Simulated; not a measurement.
**Geometry relaxation, with input and output: MoTe₂ (part 1 of 3)**

MoTe₂ (P-6m2, 9 atoms in the cell), computed with DFT PBE+D3(BJ), scalar-relativistic, plane waves, PAW, PAW set soft_1, no spin polarisation.

The structure derives from a Materials Project entry.

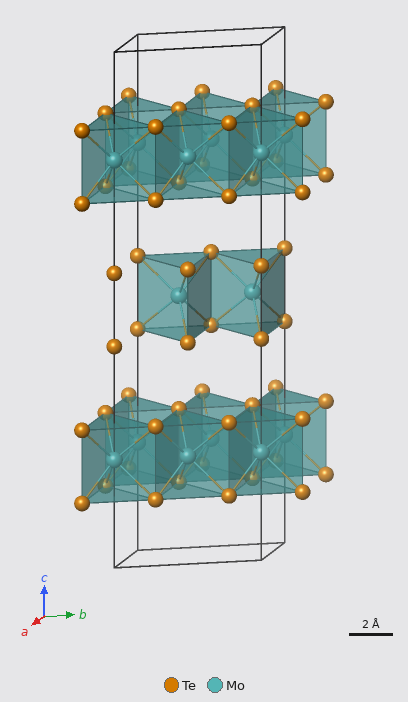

Fig. 1: The starting structure (polyhedral view of the 1 × 2 repeat of the cell, with the vacuum cut short, seen slightly off an axis; polyhedra are completed across the faces of the cell). An atom can appear more than once, as a periodic image.

### Input file
```yaml
crystal:
  lattice:
    - [3.5624185427, 0.0, 0.0]
    - [-1.7812092714, 3.0851449569, 0.0]
    - [0.0, 0.0, 31.56326574]
  atoms:
    - { symbol: Te, position: [0.0, 0.0, 0.94323792] }
    - { symbol: Te, position: [0.33333333, 0.66666667, 0.71101378] }
    - { symbol: Te, position: [0.33333333, 0.66666667, 0.17559575] }
    - { symbol: Te, position: [0.33333333, 0.66666667, 0.82440425] }
    - { symbol: Te, position: [0.33333333, 0.66666667, 0.28898622] }
    - { symbol: Te, position: [0.0, 0.0, 0.05676208] }
    - { symbol: Mo, position: [0.0, 0.0, 0.76769399] }
    - { symbol: Mo, position: [0.0, 0.0, 0.23230601] }
    - { symbol: Mo, position: [0.33333333, 0.66666667, 0.0] }
basis:
  ecutwfc: 420
kpoints:
  mp_grid: { grid: [9, 9, 1] }
hamiltonian:
  xc: pbe
  pseudopotentials: { kind: paw, paw: { folder: soft_1 } }
  dispersion: d3bj
scf:
  occupations: { method: gaussian, width: 0.02 }
output:
  forces: true
  stress: true
  eigenvalues: true
relax:
  adjacent_minimum: "off"
  f_tol: 0.005
  max_steps: 80
  cell: { stress_tol: 0.05 }
```

Command:
```bash
dft run input.yaml --threads 4 --pin off --max-ram 8192MiB --backend cpu --events-out ev --progress --plain --runs-dir out
```

### Log
```
Engine: dft, aarch64-unknown-linux-gnu
Pseudopotentials: kind: paw
Pseudopotential: Te, paw, valence charge 16, recommended cutoff 420 eV (normal), [file]
Pseudopotential: Mo, paw, valence charge 14, recommended cutoff 420 eV (normal), [file]
Functional definition: PBE
  parameter kappa = 0.804
  parameter beta = 0.06672455060314922
  exchange = pbe_x(kappa = kappa, mu = beta*pi^2/3)
  correlation = pbe_c(beta = beta)
Crystal: 9 atoms, lattice volume = 346.899 Å³
Basis set: ecut = 420 eV, 6699 PW (Γ), exchange–correlation on 48×48×432 points (8 copies of the dense FFT grid, shifted against one another)
Bands: 83, of which v1, the nominal top of the filled ones, is band 69 counted from 1 (68 counted from 0)
Symmetry: 12 space group operations
Space group: P-6m2 (ITA 187), of the structure as read, at distance tolerance 7.0e-5 Å
k-points: 12 of 81 (time reversal used)
Non-local potential: Te, projectors of the file, l = 0: 2, l = 1: 2, l = 2: 2, l = 3: 1
Non-local potential: Mo, projectors of the file, l = 0: 3, l = 1: 2, l = 2: 2, l = 3: 1
PAW form: soft (Blöchl's): semilocal exchange-correlation on the pseudo side does not see the compensation charge
PAW one-centre angular grid: Te, 590 points (default); XC on 64 Gauss nodes
PAW one-centre angular grid: Mo, 590 points (default); XC on 64 Gauss nodes
Initial density: superposition of atomic densities (neutral atoms: chi_scale 0, normalization atom)
Initial wavefunctions: pseudopotential atomic-orbital guess
Functional: x = pbe(κ = 0.804, μ = 0.2195149727645171), c = pbe(β = 0.06672455060314922)
SCF iter   1: F=—  HF=-56756.950139 eV  |F-HF|=—  |Δ(HF+E_count)|=         —  Δρ=4.07e-2  dr2=7.86e0  ethr=3.10e-3  ⟨swp⟩=8.5  Hψ=4132  notcnv=0  defer=2
preconditioner: auto → Resta (q_TF=auto, 2.340 Å⁻¹)  ε∞=4.9  [insulator: Δε(μ)=1.002 eV  Ē_g=7.444 eV  σ=0.020 eV  W_gap=1.00  n_scr=88 (ndim 8)  ℏωp=14.7 eV  f_vac=0.316  D(μ)=0.00/eV (n_scr^D=0)  ε∞_Penn≈4.9  vacuum switching on, ρ_ref=4.0e-3 e/Å³]
SCF iter   2: F=—  HF=-56755.639775 eV  |F-HF|=—  |Δ(HF+E_count)|=    1.31e0  Δρ=1.82e-2  dr2=4.55e0  ethr=3.10e-3  ⟨swp⟩=3.0  Hψ=1776  notcnv=0  defer=72
SCF iter   3: F=—  HF=-56755.183365 eV  |F-HF|=—  |Δ(HF+E_count)|=   4.56e-1  Δρ=1.22e-2  dr2=6.18e-1  ethr=3.10e-3  ⟨swp⟩=2.3  Hψ=1226  notcnv=0  defer=72
SCF iter   4: F=—  HF=-56755.045447 eV  |F-HF|=—  |Δ(HF+E_count)|=   1.38e-1  Δρ=3.09e-3  dr2=5.09e-2  ethr=4.48e-4  ⟨swp⟩=2.2  Hψ=1472  notcnv=0  defer=72
SCF iter   5: F=—  HF=-56755.038648 eV  |F-HF|=—  |Δ(HF+E_count)|=   6.80e-3  Δρ=7.96e-4  dr2=4.91e-3  ethr=3.69e-5  ⟨swp⟩=2.4  Hψ=1330  notcnv=0  defer=72
SCF iter   6: F=—  HF=-56755.039280 eV  |F-HF|=—  |Δ(HF+E_count)|=   6.32e-4  Δρ=5.70e-4  dr2=7.27e-3  ethr=3.56e-6  ⟨swp⟩=2.4  Hψ=1465  notcnv=0  defer=72
SCF iter   7: F=—  HF=-56755.038868 eV  |F-HF|=—  |Δ(HF+E_count)|=   4.12e-4  Δρ=2.13e-4  dr2=5.03e-4  ethr=3.56e-6  ⟨swp⟩=2.0  Hψ=1159  notcnv=0  defer=72
SCF iter   8: F=—  HF=-56755.038897 eV  |F-HF|=—  |Δ(HF+E_count)|=   2.91e-5  Δρ=1.70e-4  dr2=3.90e-4  ethr=3.65e-7  ⟨swp⟩=2.7  Hψ=1184  notcnv=0  defer=72
SCF iter   9: F=—  HF=-56755.038868 eV  |F-HF|=—  |Δ(HF+E_count)|=   2.92e-5  Δρ=3.42e-5  dr2=7.08e-6  ethr=2.82e-7  ⟨swp⟩=2.0  Hψ=1115  notcnv=0  defer=72
SCF iter  10: F=—  HF=-56755.039099 eV  |F-HF|=—  |Δ(HF+E_count)|=   2.31e-4  Δρ=1.07e-5  dr2=7.86e-7  ethr=5.13e-9  ⟨swp⟩=2.2  Hψ=1343  notcnv=0  defer=72
iter 11 did not close the SCF: its close was put off until two iterations running show no level that it waits for move by more than its bar (scf_convergence_deferred on its scf_iter line)
SCF iter  11: F=-56755.039099 eV  HF=-56755.039099 eV  |F-HF|=1.88e-9  |Δ(HF+E_count)|=   2.93e-7  Δρ=3.40e-6  dr2=6.57e-8  ethr=7.25e-11  ⟨swp⟩=13.4  Hψ=5356  notcnv=0
iter 12 did not close the SCF: its close was put off until two iterations running show no level that it waits for move by more than its bar (scf_convergence_deferred on its scf_iter line)
SCF iter  12: F=-56755.039099 eV  HF=-56755.039099 eV  |F-HF|=4.02e-9  |Δ(HF+E_count)|=   2.89e-8  Δρ=8.96e-7  dr2=7.03e-9  ethr=4.76e-11  ⟨swp⟩=2.4  Hψ=3231  notcnv=0
SCF iter  13: F=-56755.039099 eV  HF=-56755.039099 eV  |F-HF|=2.47e-10  |Δ(HF+E_count)|=  5.53e-10  Δρ=2.95e-7  dr2=4.91e-10  ethr=5.10e-12  ⟨swp⟩=1.5  Hψ=2825  notcnv=0
SCF 1 converged in 13 iterations: F = -56755.039099 eV  dr2 = 4.91e-10
  greatest PAW one-centre occupation: 0.999 electrons in one spin orbital (limit 2), on the Mo atom at site 7 (counted from 0), in its partial waves of l = 0
relax step   1: F+E_penalty+E_count = -56755.03909926 eV  Δ(F+E_penalty+E_count) = +0.000e0 eV  max|allowed force component| = 2.022e-1 eV/Å  Δτ_max = 0.0000 Å  P = -1.264 GPa  Ω = 346.899 Å³  (13 SCF iters, dr2 threshold 1.00e-7 eV, accepted)
Crystal: 9 atoms, lattice volume = 314.080 Å³
Basis set: ecut = 420 eV, 6115 PW (Γ), exchange–correlation on 48×48×432 points (8 copies of the dense FFT grid, shifted against one another)
Initial density: handed on by an earlier stage of this run
Initial wavefunctions: those handed on with the density
iter 1 solved again at ethr=1.55e-4 eV; its pass at ethr=3.10e-3 eV (dr2=2.13e-1 eV) is discarded
SCF iter   1: F=—  HF=-56755.112154 eV  |F-HF|=—  |Δ(HF+E_count)|=         —  Δρ=7.26e-3  dr2=2.14e-1  ethr=1.55e-4  ⟨swp⟩=3.0  Hψ=5285  notcnv=0
preconditioner: auto → Resta (q_TF=auto, 2.379 Å⁻¹)  ε∞=5.5  [insulator: Δε(μ)=0.788 eV  Ē_g=7.280 eV  σ=0.020 eV  W_gap=1.00  n_scr=88 (ndim 8)  ℏωp=15.4 eV  f_vac=0.311  D(μ)=0.00/eV (n_scr^D=0)  ε∞_Penn≈5.5  vacuum switching on, ρ_ref=3.8e-3 e/Å³]
SCF iter   2: F=—  HF=-56755.075506 eV  |F-HF|=—  |Δ(HF+E_count)|=   3.66e-2  Δρ=3.95e-3  dr2=5.17e-2  ethr=1.55e-4  ⟨swp⟩=2.7  Hψ=1315  notcnv=0
SCF iter   3: F=—  HF=-56755.070188 eV  |F-HF|=—  |Δ(HF+E_count)|=   5.32e-3  Δρ=1.24e-3  dr2=4.10e-2  ethr=3.74e-5  ⟨swp⟩=3.3  Hψ=1596  notcnv=0
SCF iter   4: F=—  HF=-56755.067787 eV  |F-HF|=—  |Δ(HF+E_count)|=   2.40e-3  Δρ=5.10e-4  dr2=1.48e-3  ethr=2.97e-5  ⟨swp⟩=3.2  Hψ=1298  notcnv=0
SCF iter   5: F=—  HF=-56755.067805 eV  |F-HF|=—  |Δ(HF+E_count)|=   1.77e-5  Δρ=2.47e-4  dr2=6.95e-4  ethr=1.07e-6  ⟨swp⟩=2.0  Hψ=1309  notcnv=0
SCF iter   6: F=—  HF=-56755.067969 eV  |F-HF|=—  |Δ(HF+E_count)|=   1.64e-4  Δρ=1.23e-4  dr2=1.40e-4  ethr=5.04e-7  ⟨swp⟩=2.0  Hψ=1162  notcnv=0
SCF iter   7: F=—  HF=-56755.067968 eV  |F-HF|=—  |Δ(HF+E_count)|=   1.49e-6  Δρ=4.29e-5  dr2=1.59e-5  ethr=1.01e-7  ⟨swp⟩=1.9  Hψ=1180  notcnv=0
SCF iter   8: F=—  HF=-56755.067970 eV  |F-HF|=—  |Δ(HF+E_count)|=   2.18e-6  Δρ=4.49e-5  dr2=2.00e-5  ethr=1.15e-8  ⟨swp⟩=2.1  Hψ=1285  notcnv=0
SCF iter   9: F=-56755.067968 eV  HF=-56755.067968 eV  |F-HF|=8.33e-8  |Δ(HF+E_count)|=   2.03e-6  Δρ=7.75e-6  dr2=3.59e-7  ethr=6.52e-10  ⟨swp⟩=6.8  Hψ=4601  notcnv=0
SCF 2 converged in 9 iterations: F = -56755.067968 eV  dr2 = 3.59e-7
relax step   2: F+E_penalty+E_count = -56755.06796788 eV  Δ(F+E_penalty+E_count) = -2.887e-2 eV  max|allowed force component| = 4.026e-1 eV/Å  Δτ_max = 0.1947 Å  P = +0.270 GPa  Ω = 314.080 Å³  energy of the carried Pulay correction = +4.686e-3 eV  (9 SCF iters, dr2 threshold 9.00e-7 eV, accepted)
[... from here on the SCF iterations and repeated set-up lines of each step are left out, up to the last step ...]
SCF 3 converged in 11 iterations: F = -56755.228930 eV  dr2 = 3.12e-9
relax step   3: F+E_penalty+E_count = -56755.22892991 eV  Δ(F+E_penalty+E_count) = -1.610e-1 eV  max|allowed force component| = 6.624e-2 eV/Å  Δτ_max = 0.1947 Å  P = -0.038 GPa  Ω = 322.863 Å³  energy of the carried Pulay correction = +3.354e-3 eV  (11 SCF iters, dr2 threshold 9.00e-7 eV, accepted)
SCF 4 converged in 7 iterations: F = -56755.228895 eV  dr2 = 1.27e-7
relax step   4: F+E_penalty+E_count = -56755.22889515 eV  Δ(F+E_penalty+E_count) = +3.475e-5 eV  max|allowed force component| = 6.420e-2 eV/Å  Δτ_max = 0.0184 Å  P = +0.087 GPa  Ω = 323.463 Å³  energy of the carried Pulay correction = +3.265e-3 eV  (7 SCF iters, dr2 threshold 2.74e-7 eV, accepted)
SCF 5 converged in 8 iterations: F = -56755.229750 eV  dr2 = 1.28e-7
relax step   5: F+E_penalty+E_count = -56755.22975013 eV  Δ(F+E_penalty+E_count) = -8.550e-4 eV  max|allowed force component| = 2.779e-3 eV/Å  Δτ_max = 0.0142 Å  P = -0.001 GPa  Ω = 322.463 Å³  energy of the carried Pulay correction = +3.414e-3 eV  (8 SCF iters, dr2 threshold 2.58e-7 eV, accepted)
SCF 6 converged in 10 iterations: F = -56755.229858 eV  dr2 = 6.92e-11
relax step   6: F+E_penalty+E_count = -56755.22985832 eV  Δ(F+E_penalty+E_count) = -1.082e-4 eV  max|allowed force component| = 8.427e-3 eV/Å  Δτ_max = 0.0104 Å  P = -0.020 GPa  Ω = 322.106 Å³  energy of the carried Pulay correction = +3.467e-3 eV  (10 SCF iters, accepted)
SCF 7 converged in 10 iterations: F = -56755.230364 eV  dr2 = 1.34e-9
relax step   7: F+E_penalty+E_count = -56755.23036390 eV  Δ(F+E_penalty+E_count) = -5.056e-4 eV  max|allowed force component| = 2.914e-2 eV/Å  Δτ_max = 0.0511 Å  P = -0.055 GPa  Ω = 320.214 Å³  energy of the carried Pulay correction = +3.749e-3 eV  (10 SCF iters, dr2 threshold 4.44e-9 eV, accepted)
SCF 8 converged in 10 iterations: F = -56755.232174 eV  dr2 = 2.61e-8
relax step   8: F+E_penalty+E_count = -56755.23217421 eV  Δ(F+E_penalty+E_count) = -1.810e-3 eV  max|allowed force component| = 6.128e-2 eV/Å  Δτ_max = 0.1842 Å  P = -0.096 GPa  Ω = 313.662 Å³  energy of the carried Pulay correction = +4.751e-3 eV  (10 SCF iters, dr2 threshold 5.31e-8 eV, accepted)
SCF 9 converged in 10 iterations: F = -56755.234650 eV  dr2 = 3.53e-8
relax step   9: F+E_penalty+E_count = -56755.23465041 eV  Δ(F+E_penalty+E_count) = -2.476e-3 eV  max|allowed force component| = 4.671e-2 eV/Å  Δτ_max = 0.1967 Å  P = -0.036 GPa  Ω = 306.965 Å³  energy of the carried Pulay correction = +5.811e-3 eV  (10 SCF iters, dr2 threshold 2.35e-7 eV, accepted)
SCF 10 converged in 10 iterations: F = -56755.237095 eV  dr2 = 3.46e-8
relax step  10: F+E_penalty+E_count = -56755.23709482 eV  Δ(F+E_penalty+E_count) = -2.444e-3 eV  max|allowed force component| = 5.198e-2 eV/Å  Δτ_max = 0.1974 Å  P = +0.077 GPa  Ω = 300.385 Å³  energy of the carried Pulay correction = +6.891e-3 eV  (10 SCF iters, dr2 threshold 1.36e-7 eV, accepted)
SCF 11 converged in 10 iterations: F = -56755.239818 eV  dr2 = 2.96e-8
relax step  11: F+E_penalty+E_count = -56755.23981798 eV  Δ(F+E_penalty+E_count) = -2.723e-3 eV  max|allowed force component| = 2.280e-2 eV/Å  Δτ_max = 0.1960 Å  P = +0.134 GPa  Ω = 294.671 Å³  energy of the carried Pulay correction = +7.861e-3 eV  (10 SCF iters, dr2 threshold 1.69e-7 eV, accepted)
SCF 12 converged in 10 iterations: F = -56755.241906 eV  dr2 = 2.75e-8
relax step  12: F+E_penalty+E_count = -56755.24190565 eV  Δ(F+E_penalty+E_count) = -2.088e-3 eV  max|allowed force component| = 7.960e-2 eV/Å  Δτ_max = 0.1954 Å  P = -0.011 GPa  Ω = 289.815 Å³  energy of the carried Pulay correction = +8.711e-3 eV  (10 SCF iters, dr2 threshold 7.40e-8 eV, accepted)
SCF 13 converged in 12 iterations: F = -56755.236187 eV  dr2 = 1.54e-9
relax step  13: F+E_penalty+E_count = -56755.23618697 eV  Δ(F+E_penalty+E_count) = +5.719e-3 eV  max|allowed force component| = 3.663e-1 eV/Å  Δτ_max = 0.1955 Å  P = -0.300 GPa  Ω = 282.491 Å³  energy of the carried Pulay correction = +1.004e-2 eV  (12 SCF iters, dr2 threshold 3.96e-7 eV, rejected (line search))
SCF 14 converged in 12 iterations: F = -56755.245062 eV  dr2 = 4.01e-11
relax step  14: F+E_penalty+E_count = -56755.24506166 eV  Δ(F+E_penalty+E_count) = -3.156e-3 eV  max|allowed force component| = 1.047e-2 eV/Å  Δτ_max = 0.0941 Å  P = -0.005 GPa  Ω = 286.424 Å³  energy of the carried Pulay correction = +9.318e-3 eV  (12 SCF iters, accepted)
SCF 15 converged in 11 iterations: F = -56755.247000 eV  dr2 = 5.96e-10
relax step  15: F+E_penalty+E_count = -56755.24700048 eV  Δ(F+E_penalty+E_count) = -1.939e-3 eV  max|allowed force component| = 2.093e-2 eV/Å  Δτ_max = 0.0974 Å  P = +0.040 GPa  Ω = 283.645 Å³  energy of the carried Pulay correction = +9.825e-3 eV  (11 SCF iters, dr2 threshold 6.85e-9 eV, accepted)
SCF 16 converged in 10 iterations: F = -56755.250255 eV  dr2 = 8.50e-9
relax step  16: F+E_penalty+E_count = -56755.25025464 eV  Δ(F+E_penalty+E_count) = -3.254e-3 eV  max|allowed force component| = 1.204e-2 eV/Å  Δτ_max = 0.1472 Å  P = +0.021 GPa  Ω = 279.585 Å³  energy of the carried Pulay correction = +1.058e-2 eV  (10 SCF iters, dr2 threshold 2.74e-8 eV, accepted)
SCF 17 converged in 11 iterations: F = -56755.255232 eV  dr2 = 1.37e-9
relax step  17: F+E_penalty+E_count = -56755.25523153 eV  Δ(F+E_penalty+E_count) = -4.977e-3 eV  max|allowed force component| = 3.240e-2 eV/Å  Δτ_max = 0.1950 Å  P = +0.084 GPa  Ω = 274.225 Å³  energy of the carried Pulay correction = +1.161e-2 eV  (11 SCF iters, dr2 threshold 9.06e-9 eV, accepted)
SCF 18 converged in 10 iterations: F = -56755.261405 eV  dr2 = 3.39e-8
relax step  18: F+E_penalty+E_count = -56755.26140468 eV  Δ(F+E_penalty+E_count) = -6.173e-3 eV  max|allowed force component| = 4.621e-2 eV/Å  Δτ_max = 0.1989 Å  P = +0.108 GPa  Ω = 269.142 Å³  energy of the carried Pulay correction = +1.261e-2 eV  (10 SCF iters, dr2 threshold 6.56e-8 eV, accepted)
SCF 19 converged in 10 iterations: F = -56755.268901 eV  dr2 = 3.21e-8
relax step  19: F+E_penalty+E_count = -56755.26890089 eV  Δ(F+E_penalty+E_count) = -7.496e-3 eV  max|allowed force component| = 5.180e-2 eV/Å  Δτ_max = 0.1967 Å  P = +0.143 GPa  Ω = 264.091 Å³  energy of the carried Pulay correction = +1.364e-2 eV  (10 SCF iters, dr2 threshold 1.33e-7 eV, accepted)
SCF 20 converged in 10 iterations: F = -56755.278428 eV  dr2 = 3.37e-8
```

Timing: a run of the PBE+D3(BJ) cell relaxation behind this (9 atoms in its input) took 6.7 min on 4 threads of Arm Neoverse V1, with a peak memory of 1 GiB. The host was shared, so the time is rough. The program was a development build.
